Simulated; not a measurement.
# Charge state −2 of V_Hf in HfO2 (P2_1/c)

How does the lattice of HfO2 (P2_1/c) respond to V_Hf at charge −2, and which states lie at the filling edge? The model is a cell of 96 host atoms with 1 Hf taken out.

Program: an electronic-structure code. Level of theory: plane-wave PAW DFT, r2SCAN; relaxation and single points of a defect supercell at fixed charge in a uniform background. Results are calculated unless marked as measured.

## 1. The structure

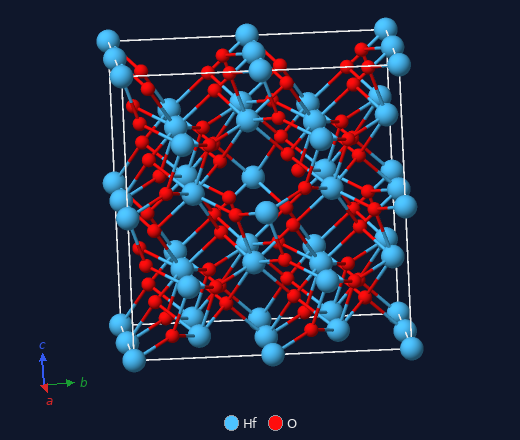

Start, viewed slightly off an axis; hafnium blue, oxygen red. Bonds to atoms that aren't drawn are left out. Some periodic images of atoms are drawn too.

The cell holds 95 atoms: 31 Hf and 64 O. Its edges and angles: a = 10.229 Å, b = 10.363 Å, c = 10.593 Å, α = 90.0°, β = 99.5°, γ = 90.0°. It derives from HfO2 (space group P2_1/c). Nearest the centre at fractional (0.638, 0.521, 0.604): O92 at 2.04 Å, O22 at 2.05 Å, O68 at 2.14 Å, O84 at 2.14 Å, O90 at 2.16 Å, O53 at 2.24 Å, O89 at 2.25 Å, Hf2 at 3.31 Å. The cell carries charge −2.

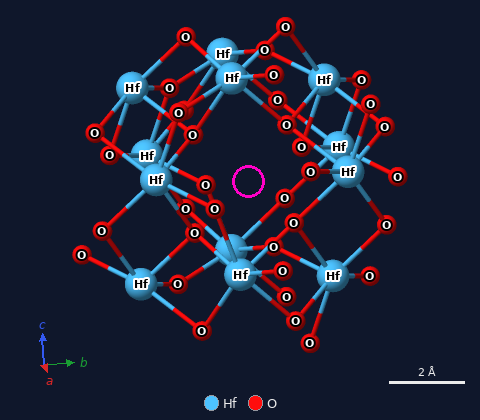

The atoms within 5 Å of the centre. A ring marks the centre wherever it is empty.

Known beforehand: the electronic dielectric constant, principal values (4.69, 5.07, 5.10), and the static one, principal values (14.94, 18.84, 20.97), from a response run on this crystal (DFPT, PBEsol) at that run's own cell.

The cell's shortest repeat is 10.2 Å.

## 2. Relaxing the atoms, r2SCAN

Each atom starts 0.05 Å or so off its site in a random direction. Forces are taken at one point at (¼, ¼, ¼). The cell holds 2 electrons more than the neutral one, with a uniform background that keeps it neutral on the whole.

Contents of qm2.relax/input.yaml:

```yaml
crystal:
  lattice:
    - [5.1147261, 0.0, 0.00439019]
    - [0.0, 5.18131446, 0.0]
    - [-0.87521973, 0.0, 5.22383692]
  atoms:
    - { symbol: Hf, position: [0.27617736, 0.45817268, 0.70826145] }
    - { symbol: Hf, position: [0.72382264, 0.95817268, 0.79173855] }
    - { symbol: Hf, position: [0.72382264, 0.54182732, 0.29173855] }
    - { symbol: Hf, position: [0.27617736, 0.04182732, 0.20826145] }
    - { symbol: O, position: [0.44799702, 0.74237159, 0.97842199] }
    - { symbol: O, position: [0.55200298, 0.24237159, 0.52157801] }
    - { symbol: O, position: [0.55200298, 0.25762841, 0.02157801] }
    - { symbol: O, position: [0.44799702, 0.75762841, 0.47842199] }
    - { symbol: O, position: [0.06994267, 0.3334755, 0.34426316] }
    - { symbol: O, position: [0.93005733, 0.8334755, 0.15573684] }
    - { symbol: O, position: [0.93005733, 0.6665245, 0.65573684] }
    - { symbol: O, position: [0.06994267, 0.1665245, 0.84426316] }
  supercell: [2, 2, 2]
  defects: [{ vacancy: 87 }]
total_charge: -2
basis:
  ecutwfc: 500
  xc_grid: 2
hamiltonian:
  xc: r2scan
  pseudopotentials: { kind: paw, paw: { folder: soft_1 } }
kpoints:
  mp_grid: { grid: [1, 1, 1], shift: [0.25, 0.25, 0.25] }
scf:
  occupations: { method: fixed }
  max_iter: 100
output:
  forces: true
  charged_corrections:
    epsilon: [[5.04, 0.0, 0.14], [0.0, 5.07, 0.0], [0.14, 0.0, 4.75]]
    static_epsilon: [[20.65, 0.0, 1.35], [0.0, 18.84, 0.0], [1.35, 0.0, 15.26]]
relax:
  f_tol: 0.02
  max_steps: 80
  random_displacement: { amplitude: 0.05, seed: 2604 }
checkpoint:
  write: "../qm2.relax.run"
  compress: false
  write_wavefunctions: true
  write_every: 100000
```

Run with:

```console
> dft run input.yaml --threads 10 --pin off --max-ram 37683MiB --backend cuda --events-out ev --progress --plain --runs-dir out
```

Numbers of over 12 decimals in the logs are rounded to 6 here.

Log:

```text
[... repeated set-up lines and file paths are left out, and long positions are rounded to six places ...]
Engine: dft, x86_64-unknown-linux-gnu
Pseudopotentials: kind: paw
Pseudopotential: Hf, paw, valence charge 26, recommended cutoff 500 eV (meta_gga), soft_1/Hf.paw
Pseudopotential: O, paw, valence charge 6, recommended cutoff 500 eV (meta_gga), soft_1/O.paw
Functional definition: r2SCAN
  parameter k0 = 0.174
  parameter k1 = 0.065
  parameter a1 = 4.9479
  exchange = r2scan_x(k0 = k0, k1 = k1, a1 = a1)
  correlation = r2scan_c
device memory: the entry about to start is reckoned to put 7.2 GiB on a device that reports 78.6 GiB free
GPU FFT provider: cuFFT
GPU libraries: cuBLAS 13.8.2, cuFFT 12.4.0, cuSOLVER 12.3.4
Crystal: 95 atoms, lattice volume = 1107.655 Å³
Basis set: ecut = 500 eV, 28081 PW (Γ), exchange–correlation on 150×160×160 points (8 copies of the dense FFT grid, shifted against one another)
Bands: 716, of which v1, the nominal top of the filled ones, is band 596 counted from 1 (595 counted from 0)
Symmetry: 1 space group operations
k-points: 1
Non-local potential: Hf, projectors of the file, l = 0: 3, l = 1: 2, l = 2: 2, l = 3: 3
Non-local potential: O, projectors of the file, l = 0: 2, l = 1: 2, l = 2: 1
PAW form: soft (Blöchl's): semilocal exchange-correlation on the pseudo side does not see the compensation charge
PAW frozen core: Hf, regenerated for the run's functional (the file was generated under x = pbe(κ = 0.804, μ = 0.219515), c = pbe(β = 0.066725))
PAW frozen core: O, regenerated for the run's functional (the file was generated under x = pbe(κ = 0.804, μ = 0.219515), c = pbe(β = 0.066725))
PAW one-centre angular grid: Hf, 974 points (default); XC on 224 Gauss nodes
PAW one-centre angular grid: O, 302 points (default); XC on 160 Gauss nodes
Initial density: superposition of atomic densities (chi_scale 0.1, normalization cell, long waves kept (reshape's long-wave potential 0.59 eV rms))
Initial wavefunctions: pseudopotential atomic-orbital guess
GPU buffer pool allocated for 480000 grid points (all kernels)
GPU transforms: local potential: pruned to the plane-wave sphere, on 75×75×80; band sums: pruned to the plane-wave sphere, on 75×80×80
Functional: x = r2scan, c = r2scan; τ floored in thin density (d = 2e-4 eV/Å³)
SCF iter   1: F=—  HF=-524296.986165 eV  |F-HF|=—  |Δ(HF+E_count)|=         —  Δρ=9.16e-2  dr2=8.89e1  dr2_τ=5.49e0  ethr=3.10e-3  ⟨swp⟩=5.0  Hψ=1940  notcnv=0  defer=115
preconditioner: auto → Resta (q_TF=auto, 2.762 Å⁻¹)  ε∞=4.6  [insulator: Δε(μ)=0.309 eV  Ē_g=19.762 eV  n_scr=410 (ndim 8)  ℏωp=37.5 eV  f_vac=0.014  ε∞_Penn≈4.6]
SCF iter   2: F=—  HF=-524291.230642 eV  |F-HF|=—  |Δ(HF+E_count)|=    5.76e0  Δρ=5.57e-2  dr2=3.30e1  dr2_τ=2.88e0  ethr=3.10e-3  ⟨swp⟩=3.0  Hψ=1400  notcnv=0  defer=114
SCF iter   3: F=—  HF=-524290.208757 eV  |F-HF|=—  |Δ(HF+E_count)|=    1.02e0  Δρ=4.29e-2  dr2=2.22e1  dr2_τ=1.90e0  ethr=2.77e-3  ⟨swp⟩=4.0  Hψ=1220  notcnv=0  defer=114
SCF iter   4: F=—  HF=-524289.263154 eV  |F-HF|=—  |Δ(HF+E_count)|=   9.46e-1  Δρ=3.51e-2  dr2=1.71e1  dr2_τ=9.58e-1  ethr=1.86e-3  ⟨swp⟩=3.0  Hψ=1226  notcnv=0  defer=112
SCF iter   5: F=—  HF=-524288.892012 eV  |F-HF|=—  |Δ(HF+E_count)|=   3.71e-1  Δρ=2.94e-2  dr2=1.24e1  dr2_τ=6.66e-1  ethr=1.44e-3  ⟨swp⟩=2.0  Hψ=1022  notcnv=0  defer=118
SCF iter   6: F=—  HF=-524288.421796 eV  |F-HF|=—  |Δ(HF+E_count)|=   4.70e-1  Δρ=2.70e-2  dr2=9.95e0  dr2_τ=5.00e-1  ethr=1.04e-3  ⟨swp⟩=2.0  Hψ=1211  notcnv=0  defer=116
SCF iter   7: F=—  HF=-524288.373615 eV  |F-HF|=—  |Δ(HF+E_count)|=   4.82e-2  Δρ=2.30e-2  dr2=6.94e0  dr2_τ=4.21e-1  ethr=8.35e-4  ⟨swp⟩=2.0  Hψ=1018  notcnv=0  defer=112
SCF iter   8: F=—  HF=-524288.134628 eV  |F-HF|=—  |Δ(HF+E_count)|=   2.39e-1  Δρ=1.88e-2  dr2=5.55e0  dr2_τ=1.85e-1  ethr=5.82e-4  ⟨swp⟩=2.0  Hψ=802  notcnv=0  defer=113
SCF iter   9: F=—  HF=-524288.336079 eV  |F-HF|=—  |Δ(HF+E_count)|=   2.01e-1  Δρ=2.36e-2  dr2=8.09e0  dr2_τ=3.28e-1  ethr=4.66e-4  ⟨swp⟩=2.0  Hψ=1020  notcnv=0  defer=118
SCF iter  10: F=—  HF=-524288.429710 eV  |F-HF|=—  |Δ(HF+E_count)|=   9.36e-2  Δρ=1.89e-2  dr2=4.73e0  dr2_τ=2.04e-1  ethr=4.66e-4  ⟨swp⟩=2.0  Hψ=1208  notcnv=0  defer=118
SCF iter  11: F=—  HF=-524288.277719 eV  |F-HF|=—  |Δ(HF+E_count)|=   1.52e-1  Δρ=1.46e-2  dr2=3.32e0  dr2_τ=9.68e-2  ethr=3.97e-4  ⟨swp⟩=2.0  Hψ=610  notcnv=0  defer=116
SCF iter  12: F=—  HF=-524288.226917 eV  |F-HF|=—  |Δ(HF+E_count)|=   5.08e-2  Δρ=1.93e-2  dr2=5.08e0  dr2_τ=1.50e-1  ethr=2.79e-4  ⟨swp⟩=2.0  Hψ=605  notcnv=0  defer=116
SCF iter  13: F=—  HF=-524288.115065 eV  |F-HF|=—  |Δ(HF+E_count)|=   1.12e-1  Δρ=1.27e-2  dr2=2.43e0  dr2_τ=8.85e-2  ethr=2.79e-4  ⟨swp⟩=2.0  Hψ=608  notcnv=0  defer=116
SCF iter  14: F=—  HF=-524288.085071 eV  |F-HF|=—  |Δ(HF+E_count)|=   3.00e-2  Δρ=1.63e-2  dr2=3.89e0  dr2_τ=1.32e-1  ethr=2.04e-4  ⟨swp⟩=2.0  Hψ=796  notcnv=0  defer=116
SCF iter  15: F=—  HF=-524288.017524 eV  |F-HF|=—  |Δ(HF+E_count)|=   6.75e-2  Δρ=1.07e-2  dr2=1.65e0  dr2_τ=2.03e-2  ethr=2.04e-4  ⟨swp⟩=1.0  Hψ=604  notcnv=0  defer=112
SCF iter  16: F=—  HF=-524288.060235 eV  |F-HF|=—  |Δ(HF+E_count)|=   4.27e-2  Δρ=1.49e-2  dr2=3.42e0  dr2_τ=1.32e-1  ethr=1.39e-4  ⟨swp⟩=2.0  Hψ=605  notcnv=0  defer=112
SCF iter  17: F=—  HF=-524288.027398 eV  |F-HF|=—  |Δ(HF+E_count)|=   3.28e-2  Δρ=8.10e-3  dr2=9.07e-1  dr2_τ=1.56e-2  ethr=1.39e-4  ⟨swp⟩=2.0  Hψ=605  notcnv=0  defer=112
SCF iter  18: F=—  HF=-524288.063451 eV  |F-HF|=—  |Δ(HF+E_count)|=   3.61e-2  Δρ=1.87e-2  dr2=5.66e0  dr2_τ=1.54e-1  ethr=7.61e-5  ⟨swp⟩=2.0  Hψ=605  notcnv=0  defer=112  recentre
SCF iter  19: F=—  HF=-524288.027384 eV  |F-HF|=—  |Δ(HF+E_count)|=   3.61e-2  Δρ=3.80e-3  dr2=2.16e-1  dr2_τ=7.03e-3  ethr=7.61e-5  ⟨swp⟩=2.0  Hψ=605  notcnv=0  defer=112
SCF iter  20: F=—  HF=-524288.061774 eV  |F-HF|=—  |Δ(HF+E_count)|=   3.44e-2  Δρ=1.58e-2  dr2=4.20e0  dr2_τ=1.30e-1  ethr=1.81e-5  ⟨swp⟩=3.0  Hψ=1018  notcnv=0  defer=112  recentre
SCF iter  21: F=—  HF=-524288.036684 eV  |F-HF|=—  |Δ(HF+E_count)|=   2.51e-2  Δρ=2.07e-3  dr2=5.10e-2  dr2_τ=1.70e-3  ethr=1.81e-5  ⟨swp⟩=2.0  Hψ=607  notcnv=0  defer=112
SCF iter  22: F=—  HF=-524287.993171 eV  |F-HF|=—  |Δ(HF+E_count)|=   4.35e-2  Δρ=8.15e-3  dr2=9.95e-1  dr2_τ=3.15e-2  ethr=4.28e-6  ⟨swp⟩=2.0  Hψ=796  notcnv=0  defer=113  recentre
SCF iter  23: F=—  HF=-524287.997222 eV  |F-HF|=—  |Δ(HF+E_count)|=   4.05e-3  Δρ=1.03e-3  dr2=1.17e-2  dr2_τ=4.56e-4  ethr=4.28e-6  ⟨swp⟩=2.0  Hψ=605  notcnv=0  defer=112
SCF iter  24: F=—  HF=-524288.003376 eV  |F-HF|=—  |Δ(HF+E_count)|=   6.15e-3  Δρ=7.69e-4  dr2=6.49e-3  dr2_τ=2.36e-4  ethr=9.80e-7  ⟨swp⟩=1.0  Hψ=604  notcnv=0  defer=112
[...]
SCF iter   2: F=—  HF=-524292.680024 eV  |F-HF|=—  |Δ(HF+E_count)|=   3.74e-1  Δρ=1.74e-2  dr2=4.48e0  dr2_τ=2.46e-1  ethr=6.57e-5  ⟨swp⟩=3.0  Hψ=1255  notcnv=0  defer=118  recentre
SCF iter   3: F=—  HF=-524292.343544 eV  |F-HF|=—  |Δ(HF+E_count)|=   3.36e-1  Δρ=7.85e-3  dr2=9.62e-1  dr2_τ=4.76e-2  ethr=6.57e-5  ⟨swp⟩=3.0  Hψ=1018  notcnv=0  defer=118
SCF iter   4: F=—  HF=-524292.330898 eV  |F-HF|=—  |Δ(HF+E_count)|=   1.26e-2  Δρ=6.41e-3  dr2=6.46e-1  dr2_τ=1.15e-2  ethr=6.57e-5  ⟨swp⟩=2.0  Hψ=601  notcnv=0  defer=118
SCF iter   5: F=—  HF=-524292.320639 eV  |F-HF|=—  |Δ(HF+E_count)|=   1.03e-2  Δρ=3.11e-3  dr2=1.55e-1  dr2_τ=4.41e-3  ethr=5.42e-5  ⟨swp⟩=2.0  Hψ=601  notcnv=0  defer=117
SCF iter   6: F=—  HF=-524292.320552 eV  |F-HF|=—  |Δ(HF+E_count)|=   8.75e-5  Δρ=8.32e-4  dr2=1.08e-2  dr2_τ=2.17e-4  ethr=1.30e-5  ⟨swp⟩=2.0  Hψ=605  notcnv=0  defer=118
SCF iter   7: F=—  HF=-524292.294039 eV  |F-HF|=—  |Δ(HF+E_count)|=   2.65e-2  Δρ=3.66e-4  dr2=1.96e-3  dr2_τ=6.27e-5  ethr=9.08e-7  ⟨swp⟩=2.0  Hψ=1009  notcnv=0  defer=117
SCF iter   8: F=—  HF=-524292.300421 eV  |F-HF|=—  |Δ(HF+E_count)|=   6.38e-3  Δρ=4.37e-4  dr2=3.11e-3  dr2_τ=9.95e-5  ethr=1.65e-7  ⟨swp⟩=2.0  Hψ=1014  notcnv=0  defer=116
SCF iter   9: F=—  HF=-524292.293939 eV  |F-HF|=—  |Δ(HF+E_count)|=   6.48e-3  Δρ=2.42e-4  dr2=9.27e-4  dr2_τ=3.11e-5  ethr=1.65e-7  ⟨swp⟩=2.0  Hψ=602  notcnv=0  defer=116
SCF iter  10: F=—  HF=-524292.293924 eV  |F-HF|=—  |Δ(HF+E_count)|=   1.49e-5  Δρ=7.48e-5  dr2=8.55e-5  dr2_τ=1.12e-6  ethr=7.77e-8  ⟨swp⟩=1.0  Hψ=600  notcnv=0  defer=116
SCF iter  11: F=—  HF=-524292.300945 eV  |F-HF|=—  |Δ(HF+E_count)|=   7.02e-3  Δρ=1.36e-5  dr2=2.68e-6  dr2_τ=2.62e-7  ethr=7.18e-9  ⟨swp⟩=1.0  Hψ=716  notcnv=0  defer=116
SCF iter  12: F=—  HF=-524292.300945 eV  |F-HF|=—  |Δ(HF+E_count)|=   6.88e-8  Δρ=1.14e-5  dr2=2.01e-6  dr2_τ=6.86e-8  ethr=2.25e-10  ⟨swp⟩=2.0  Hψ=1041  notcnv=0  defer=116
SCF iter  13: F=—  HF=-524292.300945 eV  |F-HF|=—  |Δ(HF+E_count)|=   4.77e-9  Δρ=7.28e-6  dr2=8.20e-7  dr2_τ=3.23e-8  ethr=1.69e-10  ⟨swp⟩=1.0  Hψ=600  notcnv=0  defer=116
SCF iter  14: F=—  HF=-524292.300945 eV  |F-HF|=—  |Δ(HF+E_count)|=   9.38e-8  Δρ=1.70e-5  dr2=4.58e-6  dr2_τ=1.82e-7  ethr=6.88e-11  ⟨swp⟩=2.0  Hψ=1011  notcnv=0  defer=116  recentre
SCF iter  15: F=-524292.300945 eV  HF=-524292.300945 eV  |F-HF|=4.35e-8  |Δ(HF+E_count)|=   1.02e-7  Δρ=1.93e-6  dr2=5.36e-8  dr2_τ=2.59e-9  ethr=8.39e-12  ⟨swp⟩=2.0  Hψ=2318  notcnv=0
SCF 11 converged in 15 iterations: F = -524292.300945 eV  dr2 = 5.36e-8
relax step  11: F+E_penalty+E_count = -524292.30094503 eV  Δ(F+E_penalty+E_count) = -3.701e-4 eV  max|allowed force component| = 1.075e-2 eV/Å  Δτ_max = 0.0137 Å  (15 SCF iters, accepted)
NSCF: frozen V_eff on 1 k-points
the band table was solved once a step of the walk had ended and its energy, with any forces and stress, was formed, with the checks that follow a solve (2981 applications of the Hamiltonian). They found nothing against the state; [...]
iter 1 solved again at ethr=4.41e-12 eV; its pass at ethr=3.10e-3 eV (dr2=5.26e-8 eV) is discarded
SCF iter   1: F=—  HF=-524292.300945 eV  |F-HF|=—  |Δ(HF+E_count)|=         —  Δρ=1.93e-6  dr2=5.36e-8  dr2_τ=2.60e-9  ethr=4.41e-12  ⟨swp⟩=2.0  Hψ=2584  notcnv=0
SCF iter   2: F=—  HF=-524292.300945 eV  |F-HF|=—  |Δ(HF+E_count)|=   7.37e-8  Δρ=1.66e-5  dr2=4.43e-6  dr2_τ=1.57e-7  ethr=4.41e-12  ⟨swp⟩=4.0  Hψ=1909  notcnv=0  recentre
SCF iter   3: F=-524292.300945 eV  HF=-524292.300945 eV  |F-HF|=1.62e-8  |Δ(HF+E_count)|=   7.39e-8  Δρ=1.22e-6  dr2=2.13e-8  dr2_τ=9.48e-10  ethr=4.41e-12  ⟨swp⟩=2.0  Hψ=2216  notcnv=0
SCF 12 converged in 3 iterations: F = -524292.300945 eV  dr2 = 2.13e-8
NSCF: frozen V_eff on 1 k-points
the band table was solved once a step of the walk had ended and its energy, with any forces and stress, was formed, with the checks that follow a solve (2248 applications of the Hamiltonian). They found nothing against the state; [...]
SCF converged after 3 iterations
Free energy (F): -524292.300945 eV
Harris-Foulkes:  -524292.300945 eV  (|F-HF|=1.62e-8)
Internal energy: -524292.300945 eV  (E = F + TS)
E sigma→0 (E₀):  -524292.300945 eV
Fermi energy:    12.057138 eV
--- Per-component energies (eV) ---
  E_band       = -2673.400572
  E_kinetic    = 23490.406347
  E_local      = -235985.501105  (includes V_loc(G=0)·N_el)
  E_nonlocal   = 5221.462765
  E_hartree    = 112032.518141
  E_xc         = -12396.533971
  E_vxc        = -15292.385446  (∫ρ·V_xc dr)
  E_paw        = -249990.286745  (= ΣΔE_a)
  E_vpaw       = -5022.123367  (= ΣTr[D̂ρ^β])
  E_aug_tail   = 0.020092  (compensation charges beyond the density's cutoff)
  E_vtau       = 849.682382  (kinetic-family band-sum trace: ∫τ·v_τ [+ j·A + Jᵃ·Aᵃ] dr)
  E_ewald      = -166672.310416
  E_core_change = 7.923946  (= ΣΔE_core)
  E_smearing   = -0.000000  (= −TS)
  E_closure    = 0.000000  (closes the sum)
  E_deformation_potential = -43.348779  (in the stress; not in F)
  Σ components = -524292.300945   (vs F -524292.300945, Δ=0.00e0)
--- Forces (eV/Å), atoms counted from 1 ---
  atom   1  Hf     0.00390570    -0.00264701     0.00271943
  atom   2  Hf     0.00273390     0.00408193    -0.00297368
  [... 19 atoms left out ...]
  atom  22  O     -0.00557576     0.00106553     0.00318497
  [... 30 atoms left out ...]
  atom  53  O     -0.00024316    -0.00129993     0.00000238
  [... 14 atoms left out ...]
  atom  68  O      0.00247395     0.00165248     0.00162381
  [... 4 atoms left out ...]
  atom  73  Hf    -0.01074196    -0.00630463     0.00127976
  [... 10 atoms left out ...]
  atom  84  O      0.00388694     0.00398204     0.00307885
  atom  85  Hf    -0.00220245    -0.00020037    -0.00449417
  [... 3 atoms left out ...]
  atom  89  O     -0.00020066     0.00125778    -0.00033162
  atom  90  O      0.00251584     0.00046756     0.00166205
  [... 1 atom left out ...]
  atom  92  O      0.00093796     0.00106747     0.00095490
  [... 3 atoms left out ...]
  max |Σ_I F_I| component: 1.96e-3 eV/Å
--- Charged-cell corrections in eV (Makov–Payne, q = -2.000 e, ε = [[20.650, 0.000, 1.350], [0.000, 18.840, 0.000], [1.350, 0.000, 15.260]]) ---
  F (periodic)     = -524292.300945  (uncorrected; the corrections below are reported, never added to it)
  E_corr1          = +0.434053  (monopole, q²α_M/2ε̄L, of the cell on which ε is isotropic)
  F Makov-Payne    = -524291.866892  (F + E_corr1; no measured alignment; for a localised charge, not one spread in a band: unchecked)
  no potential alignment in this run, which stands beside a crystal: run the host's input off dft write-host-input, and read the two finished runs by dft place-levels (neither reads a slab, a wire or a sheet, whose cell leaves a vacuum)
--- Band table (eV) ---
  k-point 0: bands = ["-49.9862", "-49.9829", "-49.9776", "-49.9694", [... 708 left out ...] "21.4138", "21.4568", "21.5004", "21.5850"]
--- Relaxed structure (11 steps of the walk, 11 accepted, 0 SCFs on fresh bases) ---
  F+E_penalty+E_count = -524292.30094503 eV   max|allowed force component| = 1.075e-2 eV/Å
  atoms:
    - { symbol: Hf, position: [0.136340, 0.230448, 0.353913] }
    - { symbol: Hf, position: [0.370492, 0.481669, 0.398081] }
    [... 19 atoms left out ...]
    - { symbol: O, position: [0.441535, 0.425313, 0.579875] }
    [... 30 atoms left out ...]
    - { symbol: O, position: [0.734565, 0.358675, 0.483966] }
    [... 14 atoms left out ...]
    - { symbol: O, position: [0.733109, 0.368751, 0.752004] }
    [... 4 atoms left out ...]
    - { symbol: Hf, position: [0.642318, 0.728443, 0.355830] }
    [... 10 atoms left out ...]
    - { symbol: O, position: [0.534917, 0.578739, 0.391528] }
    - { symbol: Hf, position: [0.638107, 0.723834, 0.846493] }
    [... 3 atoms left out ...]
    - { symbol: O, position: [0.791070, 0.631366, 0.771368] }
    - { symbol: O, position: [0.790278, 0.639715, 0.495729] }
    [... 1 atom left out ...]
    - { symbol: O, position: [0.534105, 0.678035, 0.668341] }
    [... 3 atoms left out ...]
```

The job ended after 27 s (1 × NVIDIA H100 80GB HBM3 with 10 threads of AMD EPYC 7R13 (Zen 3), shared host; peak memory 2.7 GiB; 49 s of CPU time).

(Continued in part 2 of 2.)

[Logs are printed without paths, hosts, clocks, repeated set-up lines and the standing remarks that a program may print on its own settings, such as how far it seeks lower states.]

[Hosts, paths, dates, database ids (printed as entryN), source tags and the programs' standing remarks are cut or masked in the printed files.]

[A defect's name tells the site on which it was built; relaxed atoms can leave that site.]

[For some hosts the program warned that the k-mesh of the response run may be too coarse for force constants and the static dielectric constant; such warnings are not shown here.]
